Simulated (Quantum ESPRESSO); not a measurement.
Relaxation of cell and atoms of Li2NbP2 (part 1 of 2)

System: Li2NbP2 (Immm, 5 atoms in the cell).
Method: Kohn-Sham DFT of a periodic cell, revPBE, PseudoDojo 0.4.1 SR PBEsol standard, no spin polarisation (Quantum ESPRESSO 7.5).

The structure was made by swapping elements on the sites of another compound; it need not be a known phase.

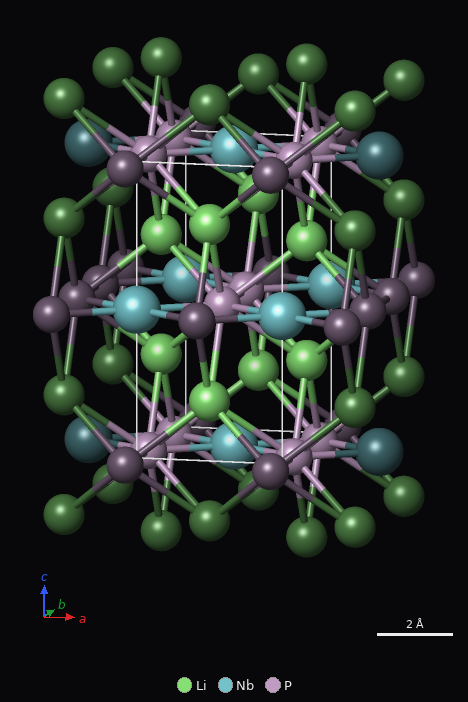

Fig. 1: The structure (ball-and-stick view of the cell 2 times as large as that of the calculation, set on its symmetry axes, seen slightly off an axis; neighbours outside the cell are drawn fainter). An atom can appear more than once, as a periodic image.

## Summary

```tsv
quantity	value
outcome	converged
space group (tolerance 0.01 Å)	Immm (71)
electrons treated	29
free energy	−2469.4131 eV
Fermi energy	7.802 eV
gap on the k-point mesh	none (metallic)
pressure	0.16 GPa
final volume	87.15 Å³
largest force (length of the vector) at the end	0.001 eV/Å
final cell	a = 5.540 Å, b = 5.540 Å, c = 5.540 Å, α = 143.24°, β = 119.15°, γ = 73.25°
hardware	1 thread of Intel Xeon @ 2.50GHz (Skylake/Cascade Lake), 16 GiB of memory available, shared host
wall time	20 min
peak memory	0.15 GiB
```

## Notes

Further notes kept with the run: potentials made for another functional. Points of doubt noted for this run: coarse mesh; potentials made for another functional. The k-point mesh is coarse for a cell of this size, so the results may not be converged.

## Input file
```
&CONTROL
  calculation = 'vc-relax'
  prefix = 'pwscf'
  outdir = './tmp'
  pseudo_dir = './pseudo'
  tprnfor = .true.
  tstress = .true.
  disk_io = 'low'
  nstep = 40
  forc_conv_thr = 0.0004
  etot_conv_thr = 1d-05
/
&SYSTEM
  ibrav = 0
  nat = 5
  ntyp = 3
  ecutwfc = 82
  nbnd = 22
  input_dft = 'revpbe'
  occupations = 'smearing'
  smearing = 'mp'
  degauss = 0.00734986
/
&ELECTRONS
  conv_thr = 1d-09
  electron_maxstep = 120
  mixing_beta = 0.5
/
&IONS
  ion_dynamics = 'bfgs'
/
&CELL
  cell_dynamics = 'bfgs'
  press = 0
  press_conv_thr = 0.3
/
ATOMIC_SPECIES
Li     6.9400 Li.upf
Nb    92.9064 Nb.upf
P     30.9738 P.upf
CELL_PARAMETERS angstrom
  -2.0169318700    2.5805078700    4.0300476700
   2.0169318700   -2.5805078700    4.0300476700
   2.0169318700    2.5805078700   -4.0300476700
ATOMIC_POSITIONS crystal
Li     0.7979905000    0.2979905000    0.5000000000
Li     0.2020095000    0.7020095000    0.5000000000
Nb     0.5000000000    0.5000000000    0.0000000000
P      0.2387031900    0.0000000000    0.2387031900
P      0.7612968100    0.0000000000    0.7612968100
K_POINTS automatic
4 4 4 0 0 0
```

Launch command:
```bash
OMP_NUM_THREADS=1 pw.x -in pw.in > pw.out
```

## The program's output
```
This program is part of the open-source Quantum ESPRESSO suite
     for quantum simulation of materials; please cite
         "P. Giannozzi et al., J. Phys.:Condens. Matter 21 395502 (2009);
         "P. Giannozzi et al., J. Phys.:Condens. Matter 29 465901 (2017);
         "P. Giannozzi et al., J. Chem. Phys. 152 154105 (2020);
          URL
     in publications or presentations arising from this work. More details at

     IMPORTANT: XC functional enforced from input :
     Exchange-correlation= REVPBE
                           (   1   4   4   4   0   0   0)
     Any further DFT definition will be discarded
     Please, verify this is what you really want

     Message from routine setup:
     using ibrav=0 with symmetry is DISCOURAGED, use correct ibrav instead

     G-vector sticks info
     --------------------
     sticks:   dense  smooth     PW     G-vecs:    dense   smooth      PW
     Sum        2461    2461    773                56775    56775   10119

     Using Slab Decomposition

     bravais-lattice index     =            0
     lattice parameter (alat)  =       9.8135  a.u.
     unit-cell volume          =     566.1913 (a.u.)^3
     number of atoms/cell      =            5
     number of atomic types    =            3
     number of electrons       =        29.00
     number of Kohn-Sham states=           22
     kinetic-energy cutoff     =      82.0000  Ry
     charge density cutoff     =     328.0000  Ry
     scf convergence threshold =      1.0E-09
     mixing beta               =       0.5000
     number of iterations used =            8  plain     mixing
     energy convergence thresh.=      1.0E-05
     force convergence thresh. =      4.0E-04
     press convergence thresh. =      3.0E-01
     Exchange-correlation= REVPBE
                           (   1   4   4   4   0   0   0)
     nstep                     =           40

     celldm(1)=   9.813542  celldm(2)=   0.000000  celldm(3)=   0.000000
     celldm(4)=   0.000000  celldm(5)=   0.000000  celldm(6)=   0.000000

     crystal axes: (cart. coord. in units of alat)
               a(1) = (  -0.388387   0.496911   0.776038 )
               a(2) = (   0.388387  -0.496911   0.776038 )
               a(3) = (   0.388387   0.496911  -0.776038 )

     reciprocal axes: (cart. coord. in units 2 pi/alat)
               b(1) = ( -0.000000  1.006217  0.644298 )
               b(2) = (  1.287377  0.000000  0.644298 )
               b(3) = (  1.287377  1.006217  0.000000 )

     PseudoPot. # 1 for Li read from file:
     Li.upf
     Pseudo is Norm-conserving, Zval =  3.0
     Generated using ONCVPSP code by D. R. Hamann
     Using radial grid of 1944 points,  4 beta functions with:
                l(1) =   0
                l(2) =   0
                l(3) =   1
                l(4) =   1

     PseudoPot. # 2 for Nb read from file:
     Nb.upf
     Pseudo is Norm-conserving + core correction, Zval = 13.0
     Generated using ONCVPSP code by D. R. Hamann
     Using radial grid of 1660 points,  6 beta functions with:
                l(1) =   0
                l(2) =   0
                l(3) =   1
                l(4) =   1
                l(5) =   2
                l(6) =   2

     PseudoPot. # 3 for P  read from file:
     P.upf
     Pseudo is Norm-conserving + core correction, Zval =  5.0
     Generated using ONCVPSP code by D. R. Hamann
     Using radial grid of 1298 points,  6 beta functions with:
                l(1) =   0
                l(2) =   0
                l(3) =   1
                l(4) =   1
                l(5) =   2
                l(6) =   2

     atomic species   valence    mass     pseudopotential
     Li                3.00     6.94000     Li( 1.00)
     Nb               13.00    92.90640     Nb( 1.00)
     P                 5.00    30.97380     P ( 1.00)

      8 Sym. Ops., with inversion, found

   Cartesian axes

     site n.     atom                  positions (alat units)
         1        Li     tau(   1) = (  -0.0000000   0.4969106   0.4625042  )
         2        Li     tau(   2) = (   0.3883866   0.0000000   0.3135343  )
         3        Nb     tau(   3) = (   0.0000000   0.0000000   0.7760385  )
         4        P      tau(   4) = (  -0.0000000   0.2372283   0.0000000  )
         5        P      tau(   5) = (   0.0000000   0.7565929   0.0000000  )

     number of k points=    18  Methfessel-Paxton smearing, width (Ry)=  0.0073
                       cart. coord. in units 2pi/alat
        k(    1) = (   0.0000000   0.0000000   0.0000000), wk =   0.0312500
        k(    2) = (   0.3218442   0.2515543   0.0000000), wk =   0.1250000
        k(    3) = (  -0.6436885  -0.5031086   0.0000000), wk =   0.0625000
        k(    4) = (   0.3218442   0.0000000   0.1610745), wk =   0.1250000
        k(    5) = (   0.6436885   0.2515543   0.1610745), wk =   0.2500000
        k(    6) = (  -0.3218442  -0.5031086   0.1610745), wk =   0.2500000
        k(    7) = (   0.0000000  -0.2515543   0.1610745), wk =   0.1250000
        k(    8) = (  -0.6436885  -0.0000000  -0.3221490), wk =   0.0625000
        k(    9) = (  -0.3218442   0.2515543  -0.3221490), wk =   0.2500000
        k(   10) = (  -1.2873769  -0.5031086  -0.3221490), wk =   0.0625000
        k(   11) = (   0.6436885   0.5031086   0.3221490), wk =   0.0625000
        k(   12) = (   0.0000000   0.0000000   0.3221490), wk =   0.0625000
        k(   13) = (  -1.2873769  -0.2515543  -0.1610745), wk =   0.1250000
        k(   14) = (  -0.9655327   0.0000000  -0.1610745), wk =   0.1250000
        k(   15) = (   0.0000000   0.5031086   0.0000000), wk =   0.0625000
        k(   16) = (  -0.9655327  -0.2515543   0.0000000), wk =   0.1250000
        k(   17) = (  -0.6436885   0.0000000   0.0000000), wk =   0.0625000
        k(   18) = (  -1.2873769  -1.0062172  -0.6442980), wk =   0.0312500

     Dense  grid:    56775 G-vectors     FFT dimensions: (  60,  60,  60)

     Initial potential from superposition of free atoms

     starting charge      28.9881, renormalised to      29.0000
     Starting wfcs are   22 randomized atomic wfcs

     Self-consistent Calculation

     iteration #  1     ecut=    82.00 Ry     beta= 0.50
     Davidson diagonalization with overlap
     ethr =  1.00E-02,  avg # of iterations =  5.6

     total energy              =    -181.25228589 Ry
     estimated scf accuracy    <       0.45722244 Ry

     iteration #  2     ecut=    82.00 Ry     beta= 0.50
     Davidson diagonalization with overlap
     ethr =  1.58E-03,  avg # of iterations =  2.9

     total energy              =    -181.25582820 Ry
     estimated scf accuracy    <       1.08533318 Ry

     iteration #  3     ecut=    82.00 Ry     beta= 0.50
     Davidson diagonalization with overlap
     ethr =  1.58E-03,  avg # of iterations =  2.3

     total energy              =    -181.43245019 Ry
     estimated scf accuracy    <       0.04441230 Ry

     iteration #  4     ecut=    82.00 Ry     beta= 0.50
     Davidson diagonalization with overlap
     ethr =  1.53E-04,  avg # of iterations =  2.8

     total energy              =    -181.43498598 Ry
     estimated scf accuracy    <       0.00587439 Ry

     iteration #  5     ecut=    82.00 Ry     beta= 0.50
     Davidson diagonalization with overlap
     ethr =  2.03E-05,  avg # of iterations =  5.6

     total energy              =    -181.43596567 Ry
     estimated scf accuracy    <       0.00172956 Ry

     iteration #  6     ecut=    82.00 Ry     beta= 0.50
     Davidson diagonalization with overlap
     ethr =  5.96E-06,  avg # of iterations =  3.0

     total energy              =    -181.43614697 Ry
     estimated scf accuracy    <       0.00006875 Ry

     iteration #  7     ecut=    82.00 Ry     beta= 0.50
     Davidson diagonalization with overlap
     ethr =  2.37E-07,  avg # of iterations =  4.4

     total energy              =    -181.43615757 Ry
     estimated scf accuracy    <       0.00006063 Ry

     iteration #  8     ecut=    82.00 Ry     beta= 0.50
     Davidson diagonalization with overlap
     ethr =  2.09E-07,  avg # of iterations =  1.9

     total energy              =    -181.43616807 Ry
     estimated scf accuracy    <       0.00000820 Ry

     iteration #  9     ecut=    82.00 Ry     beta= 0.50
     Davidson diagonalization with overlap
     ethr =  2.83E-08,  avg # of iterations =  1.4

     total energy              =    -181.43616944 Ry
     estimated scf accuracy    <       0.00000022 Ry

     iteration # 10     ecut=    82.00 Ry     beta= 0.50
     Davidson diagonalization with overlap
     ethr =  7.48E-10,  avg # of iterations =  3.4

     total energy              =    -181.43616944 Ry
     estimated scf accuracy    <       0.00000010 Ry

[... 157 further cycles ...]
     iteration #  3     ecut=    82.00 Ry     beta= 0.50
     Davidson diagonalization with overlap
     ethr =  1.73E-03,  avg # of iterations =  2.0

     total energy              =    -181.49623213 Ry
     estimated scf accuracy    <       0.02883043 Ry

     iteration #  4     ecut=    82.00 Ry     beta= 0.50
     Davidson diagonalization with overlap
     ethr =  9.94E-05,  avg # of iterations =  2.0

     total energy              =    -181.49774466 Ry
     estimated scf accuracy    <       0.00465177 Ry

     iteration #  5     ecut=    82.00 Ry     beta= 0.50
     Davidson diagonalization with overlap
     ethr =  1.60E-05,  avg # of iterations =  2.0

     total energy              =    -181.49843441 Ry
     estimated scf accuracy    <       0.00033447 Ry

     iteration #  6     ecut=    82.00 Ry     beta= 0.50
     Davidson diagonalization with overlap
     ethr =  1.15E-06,  avg # of iterations =  4.1

     total energy              =    -181.49851477 Ry
     estimated scf accuracy    <       0.00001552 Ry

     iteration #  7     ecut=    82.00 Ry     beta= 0.50
     Davidson diagonalization with overlap
     ethr =  5.35E-08,  avg # of iterations =  2.8

     total energy              =    -181.49851668 Ry
     estimated scf accuracy    <       0.00000159 Ry

     iteration #  8     ecut=    82.00 Ry     beta= 0.50
     Davidson diagonalization with overlap
     ethr =  5.47E-09,  avg # of iterations =  3.2

     total energy              =    -181.49851704 Ry
     estimated scf accuracy    <       0.00000020 Ry
```
